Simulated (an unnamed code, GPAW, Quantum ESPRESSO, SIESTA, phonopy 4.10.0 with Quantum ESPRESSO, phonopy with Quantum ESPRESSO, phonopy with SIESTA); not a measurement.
# ZrC (Fm-3m): bases and programs for finite displacements

How far do programs and bases agree on the phonons of ZrC (Fm-3m)?

Program: Quantum ESPRESSO 7.5. Level of theory: DFT PBEsol, plane waves, GBRV ultrasoft pseudopotentials (first level). Results are calculated unless marked as measured.

The database entry behind the starting cell differs from later determinations by our own check (an axis about 0.7 % long against later determinations), so it need not match the best structure at ambient conditions.

## Step 1: Starting point

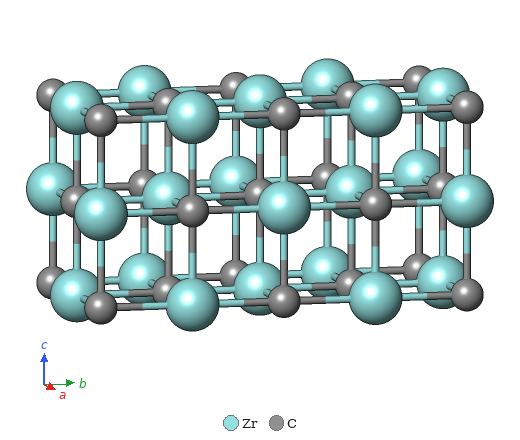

The starting structure, seen slightly off an axis (zirconium light teal, carbon grey). 1×2×1 cells are drawn. This picture shows the conventional cell, with its axes. Some periodic images of atoms are drawn too.

## Step 2: A probe with smearing

A cheap run with smearing and empty bands tells whether the crystal has a gap, which sets the smearing width and the k meshes later on.

This step: DFT PBEsol, scalar-relativistic, plane waves, PAW; PAW set soft_1 (unnamed code).

The input, input.yaml:

```yaml
crystal:
  lattice:
    - [-2.365, 0.0, 2.365]
    - [0.0, 2.365, 2.365]
    - [-2.365, 2.365, 0.0]
  atoms:
    - { symbol: Zr, position: [0.5, 0.5, 0.5] }
    - { symbol: C, position: [0.0, 0.0, 0.0] }
kpoints:
  mp_grid: { grid: [6, 6, 6] }
hamiltonian:
  xc: pbesol
  pseudopotentials: { kind: paw, paw: { folder: soft_1 }, xc_functional: pbe }
scf:
  occupations: { method: gaussian, width: 0.1 }
output:
  forces: true
  stress: true
  eigenvalues: true
```

The run is started by

```sh
dft run input.yaml --threads 4 --pin off --max-ram 17408MiB --backend cpu --events-out ev --progress --plain --runs-dir out
```

Numbers of over 12 decimals in the logs are rounded to 6 here.

What it wrote:

```text
Engine: dft, aarch64-unknown-linux-gnu
Pseudopotentials: kind: paw
Pseudopotential: Zr, paw, valence charge 12, recommended cutoff 420 eV (normal), soft_1/Zr.paw
Pseudopotential: C, paw, valence charge 4, recommended cutoff 420 eV (normal), soft_1/C.paw
Functional definition: PBEsol
  exchange = pbesol_x
  correlation = pbesol_c
Crystal: 2 atoms, lattice volume = 26.456 Å³
Basis set: ecut = 420 eV, 531 PW (Γ), exchange–correlation on 48×48×48 points (8 copies of the dense FFT grid, shifted against one another)
Bands: 12, of which v1, the nominal top of the filled ones, is band 8 counted from 1 (7 counted from 0)
Symmetry: 48 space group operations
Space group: Fm-3m (ITA 225), of the structure as read, at distance tolerance 3.0e-5 Å
k-points: 16 of 216
Non-local potential: Zr, projectors of the file, l = 0: 3, l = 1: 2, l = 2: 2, l = 3: 1
Non-local potential: C, projectors of the file, l = 0: 2, l = 1: 2, l = 2: 1
[...]
E_ewald      = -1275.863827
  E_core_change = 0.186821  (= ΣΔE_core)
  E_smearing   = -0.000697  (= −TS)
  E_closure    = 0.000000  (closes the sum)
  Σ components = -4377.158216   (vs F -4377.158216, Δ=0.00e0)
--- Forces (eV/Å), atoms counted from 1 ---
  atom   1  Zr    -0.00000000    -0.00000000     0.00000000
  atom   2  C      0.00000000     0.00000000     0.00000000
  max |Σ_I F_I| component: 3.65e-29 eV/Å
--- Stress (GPa, compression-positive) ---
       -8.338209       0.000000      -0.000000
        0.000000      -8.338209      -0.000000
        0.000000      -0.000000      -8.338209
  P = ⅓ Tr σ = -8.3382 GPa (-83.382 kbar)
--- Band table (eV; the first three rows and the last of 16) ---
  k-point 0: bands = [... 4 lower, 3.1917, 15.3642, 15.3642, 15.3642, 15.4527, 15.4527, 15.4527, 17.1549]
  k-point 1: bands = [... 4 lower, 3.7838, 12.9952, 13.5450, 13.5450, 16.2122, 16.2122, 16.6473, 19.4634]
  k-point 2: bands = [... 4 lower, 5.1876, 10.5010, 12.0502, 12.0502, 17.7252, 17.7252, 17.8140, 22.5969]
  k-point 15: bands = [... 4 lower, 4.8768, 12.1316, 12.1475, 12.3607, 16.2191, 18.9052, 19.9460, 20.5382]
[key lines of the parts left out:]
SCF converged after 6 iterations
Free energy (F): -4377.158216 eV
Fermi energy:    14.332318 eV
```

The job ended after 0.76 s (4 threads of Arm Neoverse V2, shared host; peak memory 0.26 GiB; 1.1 s of CPU time).

Worked out from the results:

```yaml
pressure: -8.338 GPa
volume_per_atom: 13.23 Å³
gap_on_the_k_mesh: 0 eV
```

No gap opens on this mesh, so smearing is kept; the start stands at -8.3 GPa.

## Step 3: The level's own cell, Quantum ESPRESSO PBEsol

A level has its own equilibrium cell, which is sought here; levels that aren't relaxed below take the first one's cell. Plane waves with GBRV ultrasoft potentials: the basis doesn't move with the atoms and converges with the cutoff.

This step: DFT PBEsol, plane waves, GBRV ultrasoft pseudopotentials (Quantum ESPRESSO 7.5).

The input, relax.py:

```python
import os
import numpy as np
from ase.io import read, write
from ase.calculators.espresso import Espresso, EspressoProfile
from ase.constraints import FixSymmetry
from ase.optimize import BFGS
from ase.filters import FrechetCellFilter

def calculator(label):
    return Espresso(profile=EspressoProfile(command='mpirun -n 4 pw.x -nk 4', pseudo_dir=os.path.abspath('pseudo')), directory=label,
                    pseudopotentials={'Zr': 'Zr.upf', 'C': 'C.upf'}, kpts=(16, 16, 16),
                    input_data=dict(ecutwfc=61.0, ecutrho=366.0, occupations='smearing', smearing='fd', degauss=0.00735, conv_thr=1e-10,
                                    mixing_beta=0.7, electron_maxstep=200, tprnfor=True, tstress=True))

atoms = read('POSCAR')
atoms.set_constraint(FixSymmetry(atoms, symprec=1e-3))
atoms.calc = calculator('relax')
opt = BFGS(FrechetCellFilter(atoms), trajectory='relax.traj')
if not opt.run(fmax=0.002, steps=80):
    raise RuntimeError('relaxation not converged')
print('cell', atoms.cell.cellpar().round(4), 'volume per atom', round(atoms.get_volume() / len(atoms), 4))
```

The input, POSCAR:

```
Zr C 
 1.0000000000000000
    -2.3650000000000002    0.0000000000000000    2.3650000000000002
     0.0000000000000000    2.3650000000000002    2.3650000000000002
    -2.3650000000000002    2.3650000000000002    0.0000000000000000
 Zr  C  
   1   1
Direct
  0.5000000000000000  0.5000000000000000  0.5000000000000000
 -0.0000000000000000  0.0000000000000000 -0.0000000000000000
```

The run is started by

```sh
python relax.py
```

What it wrote:

```text
[clock times left out]
Step          Energy          fmax
BFGS:    0    -1506.708814        0.707613
BFGS:    1    -1506.726153        0.441850
BFGS:    2    -1506.736720        0.018909
BFGS:    3    -1506.736748        0.000467
cell [ 3.301  3.301  3.301 60.    60.    60.   ] volume per atom 12.7177
```

The steps of the relaxation:

```csv
step,energy less that of the first step (eV),volume (Å³)
1,0.0000,26.46
2,-0.0173,26.06
3,-0.0279,25.41
4,-0.0279,25.44
```

| conventional cell, symmetrised | before | after | change |
| --- | --- | --- | --- |
| a (Å) | 4.730 | 4.668 | -1.3 % |
| b (Å) | 4.730 | 4.668 | -1.3 % |
| c (Å) | 4.730 | 4.668 | -1.3 % |
| volume (Å³/atom) | 13.23 | 12.72 | -3.9 % |

The relaxed structure:

```cif
data_structure
_symmetry_space_group_name_H-M 'P 1'
_symmetry_Int_Tables_number 1
_cell_length_a 3.3010
_cell_length_b 3.3010
_cell_length_c 3.3010
_cell_angle_alpha 60.000
_cell_angle_beta 60.000
_cell_angle_gamma 60.000
_cell_volume 25.44
loop_
_atom_site_label
_atom_site_type_symbol
_atom_site_fract_x
_atom_site_fract_y
_atom_site_fract_z
_atom_site_occupancy
Zr1 Zr 0.50000 0.50000 0.50000 1
C2 C 0.00000 0.00000 0.00000 1
```

Worked out from the results:

* volume per atom: 12.72 Å³

The cutoff is raised for this step, since the stress converges more slowly than the forces and a low one would shrink the cell.

## Step 4: Forces on displaced supercells, Quantum ESPRESSO PBEsol (own cell)

Moving one atom of a 2×2×2 supercell by 0.03 Å and reading all forces gives a row of force constants; symmetry keeps the number of cells small.

The input, forces.py:

```python
import os
import numpy as np
from ase.io import read, write
from ase.calculators.espresso import Espresso, EspressoProfile
from glob import glob

def calculator(label):
    return Espresso(profile=EspressoProfile(command='mpirun -n 4 pw.x -nk 4', pseudo_dir=os.path.abspath('pseudo')), directory=label,
                    pseudopotentials={'Zr': 'Zr.upf', 'C': 'C.upf'}, kpts=(7, 7, 7),
                    input_data=dict(ecutwfc=45.0, ecutrho=270.0, occupations='smearing', smearing='fd', degauss=0.00735, conv_thr=1e-10,
                                    mixing_beta=0.7, electron_maxstep=200, tprnfor=True, tstress=False))

forces = []
for name in sorted(glob('POSCAR-*')):
    atoms = read(name, format='vasp')
    atoms.calc = calculator(name.replace('POSCAR', 'disp'))
    forces.append(atoms.get_forces())
    print(name, 'energy', round(atoms.get_potential_energy(), 6), 'eV  largest force', round(float(abs(forces[-1]).max()), 5), 'eV/A', flush=True)
np.save('forces.npy', np.array(forces))
```

The input, POSCAR:

```
Zr C 
 1.0000000000000000
    -2.3341907000000006    0.0000000000000000    2.3341907000000011
     0.0000000000000000    2.3341907000000011    2.3341907000000011
    -2.3341907000000006    2.3341907000000011    0.0000000000000000
 Zr  C  
   1   1
Direct
  0.4999999999999999  0.5000000000000001  0.4999999999999999
  0.0000000000000000  0.0000000000000000 -0.0000000000000000
```

The input, displace.py:

```python
import phonopy
from phonopy.interface.calculator import read_crystal_structure, write_supercells_with_displacements

cell, info = read_crystal_structure('POSCAR', interface_mode='vasp')
ph = phonopy.Phonopy(cell, supercell_matrix=[2, 2, 2], primitive_matrix='P')
ph.generate_displacements(distance=0.03)
write_supercells_with_displacements('vasp', ph.supercell, ph.supercells_with_displacements)
ph.save('phonopy_disp.yaml')
print(len(ph.supercells_with_displacements), 'displaced supercells of', len(ph.supercell), 'atoms')
```

The run is started by

```sh
python displace.py
python forces.py
```

What it wrote:

```text
POSCAR-001 energy -12053.868795 eV  largest force 0.38116 eV/A
POSCAR-002 energy -12053.871297 eV  largest force 0.26309 eV/A
```

The largest force components lie between 0.26 and 0.38 eV/Å. The forces are taken at 45 Ry, well under the cutoff of the relaxation, so they carry a larger basis error.

## Step 5: Force constants by phonopy, Quantum ESPRESSO PBEsol (own cell)

Forces over shifts give the constants, symmetry fills in the rest, and the drift of the forces is removed so that the acoustic modes vanish at Γ. Only wavevectors that fit the supercell are exact.

The input, phonons.py:

```python
import numpy as np
import phonopy

ph = phonopy.load('phonopy_disp.yaml', produce_fc=False, is_nac=False)
f = np.load('forces.npy')
ph.forces = f - f.mean(axis=1, keepdims=True)
ph.produce_force_constants()
ph.symmetrize_force_constants()
ph.run_mesh([2, 2, 2], is_gamma_center=True)
for q, w, x in zip(ph.mesh.qpoints, ph.mesh.weights, ph.mesh.frequencies):
    print('q', np.round(q, 4), 'weight', w, 'THz', np.round(x, 3))
ph.run_mesh([15, 15, 15], is_gamma_center=True)
ph.run_thermal_properties(temperatures=[100, 300], cutoff_frequency=0.05)
for t, F, S, C in zip(*ph.thermal_properties.thermal_properties):
    print(f'T {t:.0f} K  F {F:.3f} kJ/mol  S {S:.3f} J/K/mol  Cv {C:.3f} J/K/mol')
```

The run is started by

```sh
python phonons.py
```

What it wrote:

```text
q [0. 0. 0.] weight 1 THz [ 0.     0.     0.    13.287 13.287 13.287]
q [-0.5  0.   0. ] weight 4 THz [ 5.692  5.692  9.86  15.855 15.855 19.949]
q [-0.5 -0.5  0. ] weight 3 THz [ 6.417  6.417  8.063 14.098 14.098 16.302]
T 100 K  F 13.342 kJ/mol  S 5.371 J/K/mol  Cv 12.413 J/K/mol
T 300 K  F 9.492 kJ/mol  S 32.872 J/K/mol  Cv 37.593 J/K/mol
```

Worked out from the results:

```
share of modes beyond 3i cm⁻¹ on the dense interpolated mesh       : 0
mean frequency                                                     : 375.7 cm⁻¹
Debye temperature (second moment)                                  : 759 K
logarithmic mean frequency                                         : 337.3 cm⁻¹
lowest frequency on the path                                       : 0 cm⁻¹
highest optical zone-centre mode (no LO-TO term)                   : 443.2 cm⁻¹
lowest optical zone-centre mode                                    : 443.2 cm⁻¹
lowest mode on the q mesh (acoustic ones at the zone centre apart) : 189.9 cm⁻¹
zero-point energy per atom                                         : 69.88 meV
heat capacity at 300 K                                             : 18.8 J/(mol atoms K)
vibrational entropy at 300 K                                       : 16.45 J/(mol atoms K)
```

No LO-TO term; unit eigenvectors of the mass-weighted matrix. Modes at Γ, with each element's share of the kinetic energy:

```csv
mode,frequency (cm⁻¹),symmetry,Zr %,C %
1,0.0,T1u,88,12
2,0.0,T1u,88,12
3,0.0,T1u,88,12
4,443.2,T1u,12,88
5,443.2,T1u,12,88
6,443.2,T1u,12,88
```

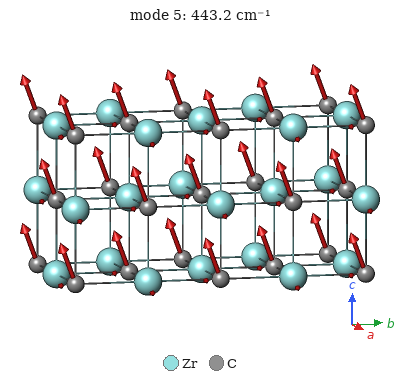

Displacement patterns of mode 5 at Γ; arrows are exaggerated. 1×2×1 conventional cells are drawn. Some periodic images of atoms are drawn too.

Frequencies (cm⁻¹) at each irreducible wavevector; negative means imaginary. Frequencies by wavevector:

```
q (fractions)  star  mode 1  mode 2  mode 3  mode 4  mode 5  mode 6
        0 0 0     1       0       0       0   443.2   443.2   443.2
     -0.5 0 0     4   189.9   189.9   328.9   528.9   528.9   665.4
  -0.5 -0.5 0     3     214     214   268.9   470.3   470.3   543.8
```

Phonopy, no LO-TO term. The phonon branches at the labelled points (cm⁻¹):

```csv
point,branch 1,branch 2,branch 3,branch 4,branch 5,branch 6
Γ,0,0,0,443,443,443
X,214,214,269,470,470,544
U,204,256,263,487,540,556
jump to K,204,256,263,487,540,556
Γ,0,0,0,443,443,443
L,190,190,329,529,529,665
W,225,252,252,506,542,542
X,214,214,269,470,470,544
```

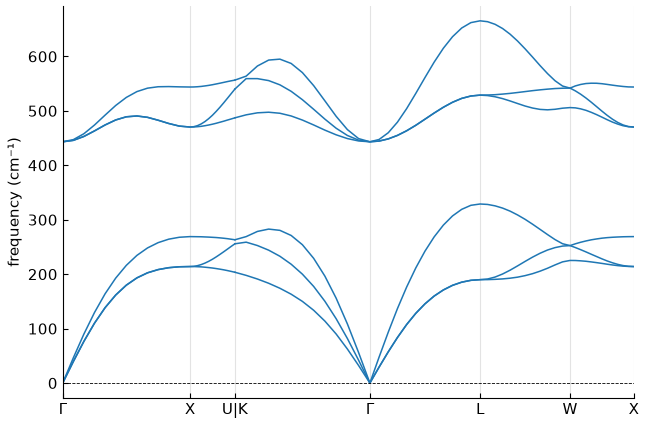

Phonon branches along the path.

The phonon density of states has structure finer than the step of the table below, so its rows give means over 50 cm⁻¹, whole bins alone (the curve runs from -10 to 694 cm⁻¹). Peaks (cm⁻¹: height): C 499.4: 0.0435; Zr 198.2: 0.0327, 269.0: 0.0220.

Phonopy on the run's constants, 21x21x21 mesh, Gaussian sigma 5.0 cm-1. Phonon density of states against wavenumber; means over each step; values in 1/cm⁻¹/cell:

| wavenumber (cm⁻¹) | C | Zr |
| --- | --- | --- |
| 50 | 3.2e-5 | 2.8e-4 |
| 100 | 1.1e-4 | 0.00136 |
| 150 | 2.2e-4 | 0.00627 |
| 200 | 1.9e-4 | 0.0260 |
| 250 | 6.7e-5 | 0.0158 |
| 300 | 2.0e-5 | 0.00938 |
| 350 | 0 | 2.3e-4 |
| 400 | 0 | 0 |
| 450 | 0.00275 | 1.8e-4 |
| 500 | 0.0287 | 3.5e-4 |
| 550 | 0.0177 | 8.4e-5 |
| 600 | 0.00811 | 3.1e-5 |
| 650 | 0.00218 | 1.9e-6 |

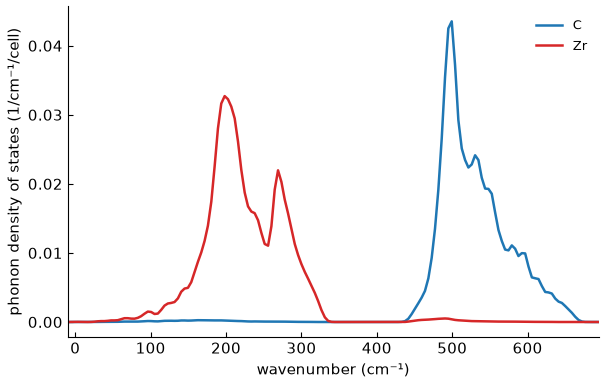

Phonon density of states against wavenumber.

Harmonic thermodynamic functions per atom, summed by phonopy over a mesh off the zone centre; melting is ignored. Thermodynamic functions:

```csv
T (K),F_vib (meV/atom),S (J/mol-atom/K),C_V (J/mol-atom/K)
0,69.88,0,0
50,69.84,0.338,1.258
100,69.13,2.694,6.21
200,62.79,9.695,14.31
300,49.16,16.45,18.8
400,29.04,22.21,21.09
500,3.44,27.06,22.34
600,-26.81,31.21,23.08
700,-61.06,34.8,23.55
800,-98.8,37.97,23.86
900,-139.6,40.79,24.08
1000,-183.3,43.34,24.24
```

The lowest mode on the 2×2×2 mesh, acoustic ones at Γ apart, lies at 190 cm⁻¹.

## Step 6: Relaxing the cell, SIESTA PBEsol DZP

A level has its own equilibrium cell, which is sought here; levels that aren't relaxed below take the first one's cell. Strictly confined atomic orbitals (DZP) keep the basis small; forces then carry an error of the basis and a ripple from the real-space grid.

This step: DFT PBEsol, numerical atomic orbitals (DZP), PseudoDojo norm-conserving pseudopotentials converted to PSML (SIESTA 5.4.2).

The input, relax.py:

```python
import os
import numpy as np
from ase.io import read, write
from ase.units import Rydberg
from ase.calculators.siesta import Siesta
from ase.calculators.siesta.parameters import Species
from ase.constraints import FixSymmetry
from ase.optimize import BFGS
from ase.filters import FrechetCellFilter

def calculator(label):
    return Siesta(label='siesta', directory=label, command='mpirun -n 4 siesta < PREFIX.fdf > PREFIX.out', xc='PBEsol', basis_set='DZP',
                  energy_shift=0.02 * Rydberg, mesh_cutoff=800 * Rydberg, spin='non-polarized', pseudo_path=os.path.abspath('pseudo'), symlink_pseudos=True,
                  species=[Species(symbol=e, basis_set='DZP', pseudopotential=e + '.psml') for e in ['Zr', 'C']],
                  fdf_arguments={'kgrid.MonkhorstPack': ['16 0 0 0.0', '0 16 0 0.0', '0 0 16 0.0'], 'SCF.DM.Tolerance': 1e-6, 'MaxSCFIterations': 200, 'SCF.MustConverge': True,
                                 'ElectronicTemperature': '0.1 eV', 'SCF.Mixer.Weight': 0.2, 'SCF.Mixer.History': 8, 'Diag.ParallelOverK': True,
                                 'Grid.CellSampling': ['0.5 0.5 0.0', '0.5 0.0 0.5', '0.0 0.5 0.5']})

atoms = read('POSCAR')
atoms.set_constraint(FixSymmetry(atoms, symprec=1e-3))
atoms.calc = calculator('relax')
opt = BFGS(FrechetCellFilter(atoms), trajectory='relax.traj')
if not opt.run(fmax=0.002, steps=80):
    raise RuntimeError('relaxation not converged')
print('cell', atoms.cell.cellpar().round(4), 'volume per atom', round(atoms.get_volume() / len(atoms), 4))
```

POSCAR is that of step 4.

The run is started by

```sh
python relax.py
```

What it wrote:

```text
[clock times left out]
Step          Energy          fmax
BFGS:    0    -1540.738271        0.204875
BFGS:    1    -1540.739702        0.120046
BFGS:    2    -1540.740456        0.000776
cell [ 3.2894  3.2894  3.2894 60.     60.     60.    ] volume per atom 12.5836
```

Step by step:

```
step  energy less that of the first step (eV)  volume (Å³)
   1                                   0.0000        25.44
   2                                  -0.0014        25.32
   3                                  -0.0022        25.17
```

| conventional cell, symmetrised | before | after | change |
| --- | --- | --- | --- |
| a (Å) | 4.668 | 4.652 | -0.4 % |
| b (Å) | 4.668 | 4.652 | -0.4 % |
| c (Å) | 4.668 | 4.652 | -0.4 % |
| volume (Å³/atom) | 12.72 | 12.58 | -1.1 % |

Final coordinates:

```
CELL_PARAMETERS angstrom
-2.32596 0.00000 2.32596
0.00000 2.32596 2.32596
-2.32596 2.32596 0.00000
ATOMIC_POSITIONS crystal
Zr 0.50000 0.50000 0.50000
C 0.00000 0.00000 0.00000
```

Numbers from this step:

```yaml
volume_per_atom: 12.58 Å³
```

Its volume is 1.1 % below that of the first level.

## Step 7: Forces on displaced supercells, SIESTA PBEsol DZP (own cell)

The input, forces.py:

```python
import os
import numpy as np
from ase.io import read, write
from ase.units import Rydberg
from ase.calculators.siesta import Siesta
from ase.calculators.siesta.parameters import Species
from glob import glob

def calculator(label):
    return Siesta(label='siesta', directory=label, command='mpirun -n 4 siesta < PREFIX.fdf > PREFIX.out', xc='PBEsol', basis_set='DZP',
                  energy_shift=0.02 * Rydberg, mesh_cutoff=800 * Rydberg, spin='non-polarized', pseudo_path=os.path.abspath('pseudo'), symlink_pseudos=True,
                  species=[Species(symbol=e, basis_set='DZP', pseudopotential=e + '.psml') for e in ['Zr', 'C']],
                  fdf_arguments={'kgrid.MonkhorstPack': ['7 0 0 0.0', '0 7 0 0.0', '0 0 7 0.0'], 'SCF.DM.Tolerance': 1e-6, 'MaxSCFIterations': 200, 'SCF.MustConverge': True,
                                 'ElectronicTemperature': '0.1 eV', 'SCF.Mixer.Weight': 0.2, 'SCF.Mixer.History': 8, 'Diag.ParallelOverK': True,
                                 'Grid.CellSampling': ['0.5 0.5 0.0', '0.5 0.0 0.5', '0.0 0.5 0.5']})

forces = []
for name in sorted(glob('POSCAR-*')):
    atoms = read(name, format='vasp')
    atoms.calc = calculator(name.replace('POSCAR', 'disp'))
    forces.append(atoms.get_forces())
    print(name, 'energy', round(atoms.get_potential_energy(), 6), 'eV  largest force', round(float(abs(forces[-1]).max()), 5), 'eV/A', flush=True)
np.save('forces.npy', np.array(forces))
```

The input, POSCAR:

```
Zr C 
 1.0000000000000000
    -2.3259555000000005    0.0000000000000000    2.3259555000000005
     0.0000000000000000    2.3259555000000005    2.3259554999999992
    -2.3259555000000005    2.3259555000000018    0.0000000000000000
 Zr  C  
   1   1
Direct
  0.5000000000000001  0.5000000000000000  0.4999999999999999
 -0.0000000000000000  0.0000000000000000 -0.0000000000000000
```

displace.py is that of step 4.

The run is started by

```sh
python displace.py
python forces.py
```

What it wrote:

```text
POSCAR-001 energy -12325.836655 eV  largest force 0.40159 eV/A
POSCAR-002 energy -12325.839264 eV  largest force 0.27802 eV/A
```

Numbers from this step:

```
net force left over, by displaced cell : 1.30e-4, 3.80e-4 eV/Å
```

The largest force components lie between 0.28 and 0.40 eV/Å.

[end of part 1 of 2]

[Host names and launcher messages were left out of these logs when they were recorded.]

[Logs are printed without paths, hosts, clocks, repeated set-up lines and the standing remarks that a program may print on its own settings, such as how far it seeks lower states.]

[Hosts, paths, dates, database ids (printed as entryN), source tags and the programs' standing remarks are cut or masked in the printed files.]
